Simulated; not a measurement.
## Geometry relaxation, with input and output: Mo₂Si₄N (part 1 of 3)

The run: geometry relaxation of Mo₂Si₄N (slab, 7 atoms in the cell). Method and program: DFT PBE, scalar-relativistic, plane waves, PAW, PAW set soft_1, no spin polarisation.

The structure derives from an entry of the Crystallography Open Database. The input holds or restrains some coordinates. Forces given for the steps count only the free coordinates. Figures and captions count atoms from 1; the log counts them from 0 in places.

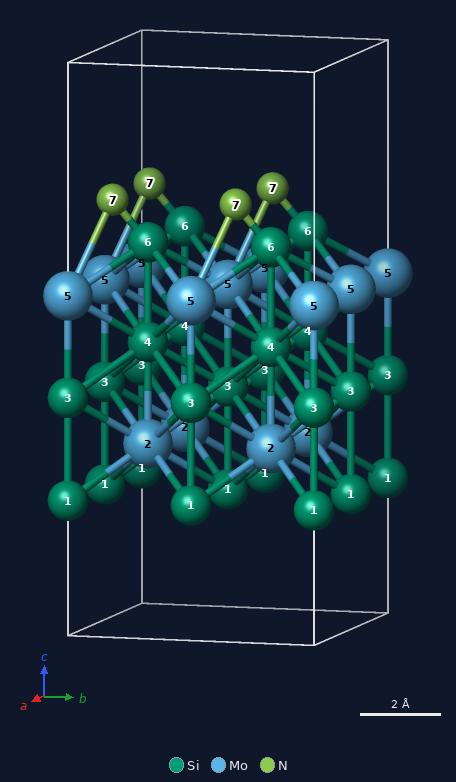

Figure 1. The starting structure (ball-and-stick view of the 2 × 2 repeat of the cell, with the vacuum cut short, seen slightly off an axis; atoms are numbered from 1 in the order of the input). An atom can appear more than once, as a periodic image.

## Input
```yaml
crystal:
  lattice:
    - [3.2169717406, 0.0, 0.0]
    - [0.0, 3.2169717406, 0.0]
    - [0.0, 0.0, 21.8787970309]
  atoms:
    - { symbol: Si, position: [0.0, 0.0, 0.1828254083] }
    - { symbol: Mo, position: [0.5, 0.5, 0.2421667771] }
    - { symbol: Si, position: [0.0, 0.0, 0.301508146] }
    - { symbol: Si, position: [0.5, 0.5, 0.359365994] }
    - { symbol: Mo, position: [0.0, 0.0, 0.4192862009] }
    - { symbol: Si, position: [0.5, 0.5, 0.4743769512] }
    - { symbol: "N", position: [0.625, 1.25, 0.5246539385] }
basis:
  ecutwfc: 420
kpoints:
  mp_grid: { grid: [8, 8, 1] }
hamiltonian:
  xc: pbe
  pseudopotentials: { kind: paw, paw: { folder: soft_1 } }
scf:
  occupations: { method: gaussian, width: 0.1 }
output:
  forces: true
  eigenvalues: true
  write_density: true
  write_potential: true
  elf: true
  volumetric_format: npy
relax:
  adjacent_minimum: "off"
  f_tol: 0.025
  max_steps: 30
  constraints: [{ sites: [0, 1, 2, 3, 4] }, { sites: [6], fix: xy }]
efield:
  axis: 3
  dipole_correction: true
  ramp_width: 0.04
```

Hardware: 1 thread of Arm Neoverse V1, 24 GiB of memory available, shared host.

Launch command:
```bash
dft run input.yaml --threads 1 --pin off --max-ram 3072MiB --backend cpu --events-out ev --progress --plain --runs-dir out
```

## The program's output
```
Engine: dft, aarch64-unknown-linux-gnu
Pseudopotentials: kind: paw
Pseudopotential: Si, paw, valence charge 4, recommended cutoff 420 eV (normal), [file]
Pseudopotential: Mo, paw, valence charge 14, recommended cutoff 420 eV (normal), [file]
Pseudopotential: N, paw, valence charge 5, recommended cutoff 420 eV (normal), [file]
Functional definition: PBE
  parameter kappa = 0.804
  parameter beta = 0.06672455060314922
  exchange = pbe_x(kappa = kappa, mu = beta*pi^2/3)
  correlation = pbe_c(beta = beta)
Crystal: 7 atoms, lattice volume = 226.422 Å³
Basis set: ecut = 420 eV, 4441 PW (Γ), exchange–correlation on 48×48×300 points (8 copies of the dense FFT grid, shifted against one another)
Bands: 32, of which v1, the nominal top of the filled ones, is band 25 counted from 1 (24 counted from 0)
Symmetry: 1 space group operations
Space group: P1 (ITA 1), of the structure as read, at distance tolerance 6.1e-5 Å
k-points: 34 of 64 (time reversal used)
Non-local potential: Si, projectors of the file, l = 0: 2, l = 1: 2, l = 2: 1
Non-local potential: Mo, projectors of the file, l = 0: 3, l = 1: 2, l = 2: 2, l = 3: 1
Non-local potential: N, projectors of the file, l = 0: 2, l = 1: 2, l = 2: 1
PAW form: soft (Blöchl's): semilocal exchange-correlation on the pseudo side does not see the compensation charge
PAW one-centre angular grid: Si, 110 points (default); XC on 64 Gauss nodes
PAW one-centre angular grid: Mo, 590 points (default); XC on 64 Gauss nodes
PAW one-centre angular grid: N, 110 points (default); XC on 64 Gauss nodes
Initial density: superposition of atomic densities (neutral atoms: chi_scale 0, normalization atom)
Initial wavefunctions: pseudopotential atomic-orbital guess
Functional: x = pbe(κ = 0.804, μ = 0.2195149727645171), c = pbe(β = 0.06672455060314922)
SCF iter   1: F=—  HF=-12842.967561 eV  |F-HF|=—  |Δ(HF+E_count)|=         —  Δρ=9.43e-2  dr2=6.27e1  ethr=3.10e-3  p=-0.000 e·Å  D=-1.14e-6 V/Å  ΔV_dip=0.00 eV  dr2_dipole=2.45e1  V_vac-E_F(+/−)=7.06/7.06 eV  ⟨swp⟩=10.6  Hψ=7185  notcnv=0
efield: sawtooth ramp at fractional position 0.8337 (placed from the atoms, in the widest stretch of the axis that holds none; the zero of the levels goes with the place), width 0.0400; the density the first Hamiltonian is built on has a dipole p = -0.000 e·Å; the dipole correction subtracts the counter field D = -1.14e-6 V/Å, which shifts the + side's vacuum level by +0.00 eV against the − side's; the planar-averaged density in the ramp window peaks in size at 1.7e-6 e/Å³
preconditioner: auto → LDOS  [metal: Δε(μ)=0.008 eV  Ē_g=8.071 eV  σ=0.100 eV  W_gap=0.05  n_scr=34 (ndim 8)  ℏωp=14.2 eV  f_vac=0.508  D(μ)=4.70/eV (n_scr^D=12)  β→1.0]
SCF iter   2: F=—  HF=-12850.157873 eV  |F-HF|=—  |Δ(HF+E_count)|=    7.19e0  Δρ=1.54e-1  dr2=3.28e2  ethr=3.10e-3  p=-0.397 e·Å  D=-3.17e-1 V/Å  ΔV_dip=6.94 eV  dr2_dipole=1.46e2  V_vac-E_F(+/−)=10.42/3.47 eV  ⟨swp⟩=5.7  Hψ=3525  notcnv=0  defer=70  recentre
SCF iter   3: F=—  HF=-12838.377445 eV  |F-HF|=—  |Δ(HF+E_count)|=    1.18e1  Δρ=5.22e-2  dr2=3.82e1  ethr=3.10e-3  p=0.035 e·Å  D=2.82e-2 V/Å  ΔV_dip=-0.62 eV  dr2_dipole=1.96e1  V_vac-E_F(+/−)=5.83/6.44 eV  ⟨swp⟩=4.0  Hψ=3437  notcnv=0  defer=56
SCF iter   4: F=—  HF=-12836.113566 eV  |F-HF|=—  |Δ(HF+E_count)|=    2.26e0  Δρ=1.82e-2  dr2=8.04e0  ethr=3.10e-3  p=-0.073 e·Å  D=-5.82e-2 V/Å  ΔV_dip=1.27 eV  dr2_dipole=4.79e0  V_vac-E_F(+/−)=6.89/5.61 eV  ⟨swp⟩=2.7  Hψ=2134  notcnv=0  defer=69
SCF iter   5: F=—  HF=-12835.838770 eV  |F-HF|=—  |Δ(HF+E_count)|=   2.75e-1  Δρ=1.64e-2  dr2=2.25e0  ethr=3.10e-3  p=-0.198 e·Å  D=-1.58e-1 V/Å  ΔV_dip=3.45 eV  dr2_dipole=7.63e-1  V_vac-E_F(+/−)=8.21/4.75 eV  ⟨swp⟩=2.5  Hψ=1516  notcnv=0  defer=67
SCF iter   6: F=—  HF=-12835.831398 eV  |F-HF|=—  |Δ(HF+E_count)|=   7.37e-3  Δρ=1.61e-2  dr2=3.57e-1  ethr=3.10e-3  p=-0.221 e·Å  D=-1.77e-1 V/Å  ΔV_dip=3.87 eV  dr2_dipole=1.65e-2  V_vac-E_F(+/−)=8.30/4.43 eV  ⟨swp⟩=2.1  Hψ=1931  notcnv=0  defer=62
SCF iter   7: F=—  HF=-12835.768065 eV  |F-HF|=—  |Δ(HF+E_count)|=   6.33e-2  Δρ=7.70e-3  dr2=8.23e-2  ethr=7.30e-4  p=-0.214 e·Å  D=-1.71e-1 V/Å  ΔV_dip=3.73 eV  dr2_dipole=1.89e-3  V_vac-E_F(+/−)=8.24/4.50 eV  ⟨swp⟩=2.0  Hψ=1809  notcnv=0  defer=62
SCF iter   8: F=—  HF=-12835.751050 eV  |F-HF|=—  |Δ(HF+E_count)|=   1.70e-2  Δρ=8.95e-4  dr2=1.65e-2  ethr=1.68e-4  p=-0.207 e·Å  D=-1.66e-1 V/Å  ΔV_dip=3.62 eV  dr2_dipole=7.56e-3  V_vac-E_F(+/−)=8.18/4.56 eV  ⟨swp⟩=2.0  Hψ=1592  notcnv=0  defer=62
SCF iter   9: F=—  HF=-12835.750869 eV  |F-HF|=—  |Δ(HF+E_count)|=   1.80e-4  Δρ=9.59e-4  dr2=6.87e-3  ethr=3.36e-5  p=-0.205 e·Å  D=-1.64e-1 V/Å  ΔV_dip=3.59 eV  dr2_dipole=2.46e-3  V_vac-E_F(+/−)=8.16/4.57 eV  ⟨swp⟩=1.5  Hψ=1173  notcnv=0  defer=62
SCF iter  10: F=—  HF=-12835.750724 eV  |F-HF|=—  |Δ(HF+E_count)|=   1.45e-4  Δρ=1.80e-4  dr2=7.10e-5  ethr=1.40e-5  p=-0.207 e·Å  D=-1.65e-1 V/Å  ΔV_dip=3.61 eV  dr2_dipole=8.66e-8  V_vac-E_F(+/−)=8.17/4.56 eV  ⟨swp⟩=1.5  Hψ=1199  notcnv=0  defer=62
SCF iter  11: F=—  HF=-12835.750711 eV  |F-HF|=—  |Δ(HF+E_count)|=   1.25e-5  Δρ=3.61e-5  dr2=1.91e-5  ethr=3.19e-8  p=-0.207 e·Å  D=-1.66e-1 V/Å  ΔV_dip=3.62 eV  dr2_dipole=1.15e-5  V_vac-E_F(+/−)=8.18/4.55 eV  ⟨swp⟩=27.3  Hψ=15347  notcnv=0
SCF iter  12: F=-12835.750712 eV  HF=-12835.750712 eV  |F-HF|=5.42e-8  |Δ(HF+E_count)|=   5.07e-7  Δρ=9.87e-6  dr2=3.87e-7  ethr=3.19e-8  p=-0.207 e·Å  D=-1.66e-1 V/Å  ΔV_dip=3.63 eV  dr2_dipole=5.46e-8  V_vac-E_F(+/−)=8.18/4.55 eV  ⟨swp⟩=14.9  Hψ=10739  notcnv=0
SCF 1 converged in 12 iterations: F = -12835.750712 eV  dr2 = 3.87e-7
  greatest PAW one-centre occupation: 0.999 electrons in one spin orbital (limit 2), on the Mo atom at site 1 (counted from 0), in its partial waves of l = 0
relax step   1: F+E_penalty+E_count = -12835.75071184 eV  Δ(F+E_penalty+E_count) = +0.000e0 eV  max|allowed force component| = 1.057e1 eV/Å  Δτ_max = 0.0000 Å  (12 SCF iters, dr2 threshold 1.56e-5 eV, accepted)
Initial density: handed on by an earlier stage of this run
Initial wavefunctions: those handed on with the density
SCF iter   1: F=—  HF=-12837.366226 eV  |F-HF|=—  |Δ(HF+E_count)|=         —  Δρ=2.45e-2  dr2=5.97e0  ethr=3.10e-3  p=-0.207 e·Å  D=-1.66e-1 V/Å  ΔV_dip=3.63 eV  dr2_dipole=2.27e0  V_vac-E_F(+/−)=7.89/4.27 eV  ⟨swp⟩=4.8  Hψ=3862  notcnv=0  defer=48
efield: sawtooth ramp at fractional position 0.8337 (handed on by an earlier solve), width 0.0400; the density the first Hamiltonian is built on has a dipole p = -0.207 e·Å; the dipole correction subtracts the counter field D = -1.66e-1 V/Å, which shifts the + side's vacuum level by +3.63 eV against the − side's; the planar-averaged density in the ramp window peaks in size at 2.1e-6 e/Å³
preconditioner: auto → LDOS  [metal: Δε(μ)=0.031 eV  Ē_g=6.907 eV  σ=0.100 eV  W_gap=0.17  n_scr=34 (ndim 8)  ℏωp=14.2 eV  f_vac=0.518  D(μ)=4.93/eV (n_scr^D=24)  β→1.0]
SCF iter   2: F=—  HF=-12837.111706 eV  |F-HF|=—  |Δ(HF+E_count)|=   2.55e-1  Δρ=9.58e-3  dr2=7.47e-1  ethr=3.10e-3  p=-0.199 e·Å  D=-1.59e-1 V/Å  ΔV_dip=3.48 eV  dr2_dipole=3.36e-1  V_vac-E_F(+/−)=7.88/4.40 eV  ⟨swp⟩=2.0  Hψ=2091  notcnv=0  defer=60
SCF iter   3: F=—  HF=-12837.123826 eV  |F-HF|=—  |Δ(HF+E_count)|=   1.21e-2  Δρ=6.78e-3  dr2=2.28e-1  ethr=1.52e-3  p=-0.180 e·Å  D=-1.44e-1 V/Å  ΔV_dip=3.14 eV  dr2_dipole=4.01e-3  V_vac-E_F(+/−)=7.75/4.60 eV  ⟨swp⟩=2.1  Hψ=1766  notcnv=0  defer=61
SCF iter   4: F=—  HF=-12837.095385 eV  |F-HF|=—  |Δ(HF+E_count)|=   2.84e-2  Δρ=1.90e-3  dr2=2.43e-2  ethr=4.66e-4  p=-0.183 e·Å  D=-1.46e-1 V/Å  ΔV_dip=3.20 eV  dr2_dipole=1.06e-3  V_vac-E_F(+/−)=7.75/4.56 eV  ⟨swp⟩=2.0  Hψ=1824  notcnv=0  defer=64
SCF iter   5: F=—  HF=-12837.096270 eV  |F-HF|=—  |Δ(HF+E_count)|=   8.85e-4  Δρ=9.35e-4  dr2=7.83e-3  ethr=4.95e-5  p=-0.181 e·Å  D=-1.45e-1 V/Å  ΔV_dip=3.17 eV  dr2_dipole=6.11e-4  V_vac-E_F(+/−)=7.73/4.56 eV  ⟨swp⟩=2.1  Hψ=1614  notcnv=0  defer=64
SCF iter   6: F=—  HF=-12837.096174 eV  |F-HF|=—  |Δ(HF+E_count)|=   9.61e-5  Δρ=4.63e-4  dr2=1.07e-3  ethr=1.60e-5  p=-0.181 e·Å  D=-1.45e-1 V/Å  ΔV_dip=3.17 eV  dr2_dipole=5.31e-5  V_vac-E_F(+/−)=7.72/4.55 eV  ⟨swp⟩=1.4  Hψ=1120  notcnv=0  defer=64
SCF iter   7: F=-12837.096128 eV  HF=-12837.096142 eV  |F-HF|=1.41e-5  |Δ(HF+E_count)|=   3.20e-5  Δρ=8.30e-5  dr2=3.08e-5  ethr=2.04e-7  p=-0.181 e·Å  D=-1.45e-1 V/Å  ΔV_dip=3.17 eV  dr2_dipole=1.03e-6  V_vac-E_F(+/−)=7.72/4.55 eV  ⟨swp⟩=23.3  Hψ=14381  notcnv=0
SCF 2 converged in 7 iterations: F = -12837.096128 eV  dr2 = 3.08e-5
  Residual-converged pass: ⟨swp⟩=1.1  Hψ=1226  notcnv=0  max |occ|·‖R‖ = 6.9e-9 eV (tolerance 1.0e-8 eV)  dr2=3.08e-5  dr2_onsite=4.18e-7  max |Δocc| = 2.6e-10
relax step   2: F+E_penalty+E_count = -12837.09612779 eV  Δ(F+E_penalty+E_count) = -1.345e0 eV  max|allowed force component| = 5.181e0 eV/Å  Δτ_max = 0.1953 Å  (7 SCF iters, dr2 threshold 1.00e-4 eV, accepted)
SCF iter   1: F=—  HF=-12837.862297 eV  |F-HF|=—  |Δ(HF+E_count)|=         —  Δρ=1.67e-2  dr2=2.19e0  ethr=3.10e-3  p=-0.181 e·Å  D=-1.45e-1 V/Å  ΔV_dip=3.17 eV  dr2_dipole=7.06e-1  V_vac-E_F(+/−)=7.58/4.41 eV  ⟨swp⟩=4.8  Hψ=3675  notcnv=0  defer=39
efield: sawtooth ramp at fractional position 0.8337 (handed on by an earlier solve), width 0.0400; the density the first Hamiltonian is built on has a dipole p = -0.181 e·Å; the dipole correction subtracts the counter field D = -1.45e-1 V/Å, which shifts the + side's vacuum level by +3.17 eV against the − side's; the planar-averaged density in the ramp window peaks in size at 2.2e-6 e/Å³
preconditioner: auto → LDOS  [metal: Δε(μ)=0.012 eV  Ē_g=6.959 eV  σ=0.100 eV  W_gap=0.07  n_scr=34 (ndim 8)  ℏωp=14.2 eV  f_vac=0.519  D(μ)=4.47/eV (n_scr^D=12)  β→1.0]
SCF iter   2: F=—  HF=-12837.735247 eV  |F-HF|=—  |Δ(HF+E_count)|=   1.27e-1  Δρ=6.18e-3  dr2=1.90e-1  ethr=3.10e-3  p=-0.165 e·Å  D=-1.32e-1 V/Å  ΔV_dip=2.89 eV  dr2_dipole=4.23e-2  V_vac-E_F(+/−)=7.44/4.55 eV  ⟨swp⟩=2.0  Hψ=1826  notcnv=0  defer=67
SCF iter   3: F=—  HF=-12837.740058 eV  |F-HF|=—  |Δ(HF+E_count)|=   4.81e-3  Δρ=3.68e-3  dr2=7.91e-2  ethr=3.88e-4  p=-0.160 e·Å  D=-1.28e-1 V/Å  ΔV_dip=2.80 eV  dr2_dipole=4.24e-3  V_vac-E_F(+/−)=7.35/4.55 eV  ⟨swp⟩=2.1  Hψ=1729  notcnv=0  defer=70
SCF iter   4: F=—  HF=-12837.733941 eV  |F-HF|=—  |Δ(HF+E_count)|=   6.12e-3  Δρ=1.33e-3  dr2=1.42e-2  ethr=1.61e-4  p=-0.158 e·Å  D=-1.26e-1 V/Å  ΔV_dip=2.76 eV  dr2_dipole=7.21e-4  V_vac-E_F(+/−)=7.32/4.56 eV  ⟨swp⟩=2.3  Hψ=1662  notcnv=0  defer=70
SCF iter   5: F=—  HF=-12837.733804 eV  |F-HF|=—  |Δ(HF+E_count)|=   1.38e-4  Δρ=4.37e-4  dr2=1.57e-3  ethr=2.89e-5  p=-0.156 e·Å  D=-1.25e-1 V/Å  ΔV_dip=2.73 eV  dr2_dipole=1.79e-4  V_vac-E_F(+/−)=7.28/4.55 eV  ⟨swp⟩=2.5  Hψ=1689  notcnv=0  defer=70
SCF iter   6: F=—  HF=-12837.733688 eV  |F-HF|=—  |Δ(HF+E_count)|=   1.15e-4  Δρ=1.16e-4  dr2=7.03e-5  ethr=3.20e-6  p=-0.156 e·Å  D=-1.25e-1 V/Å  ΔV_dip=2.73 eV  dr2_dipole=3.50e-6  V_vac-E_F(+/−)=7.28/4.55 eV  ⟨swp⟩=2.4  Hψ=1662  notcnv=0  defer=70
SCF iter   7: F=-12837.733697 eV  HF=-12837.733701 eV  |F-HF|=3.72e-6  |Δ(HF+E_count)|=   1.27e-5  Δρ=4.17e-5  dr2=9.80e-6  ethr=1.43e-7  p=-0.156 e·Å  D=-1.25e-1 V/Å  ΔV_dip=2.73 eV  dr2_dipole=4.20e-7  V_vac-E_F(+/−)=7.28/4.55 eV  ⟨swp⟩=23.9  Hψ=13914  notcnv=0
SCF 3 converged in 7 iterations: F = -12837.733697 eV  dr2 = 9.80e-6
relax step   3: F+E_penalty+E_count = -12837.73369739 eV  Δ(F+E_penalty+E_count) = -6.376e-1 eV  max|allowed force component| = 2.284e0 eV/Å  Δτ_max = 0.1953 Å  (7 SCF iters, dr2 threshold 1.00e-4 eV, accepted)
iter 1 solved again at ethr=5.06e-4 eV; its pass at ethr=3.10e-3 eV (dr2=2.48e-1 eV) is discarded
```

Cost: the PBE relaxation behind this (7 atoms in its input) took 5.1 min of wall time on one thread of Arm Neoverse V1. The machine was shared, so the time is rough. The program was a development build.
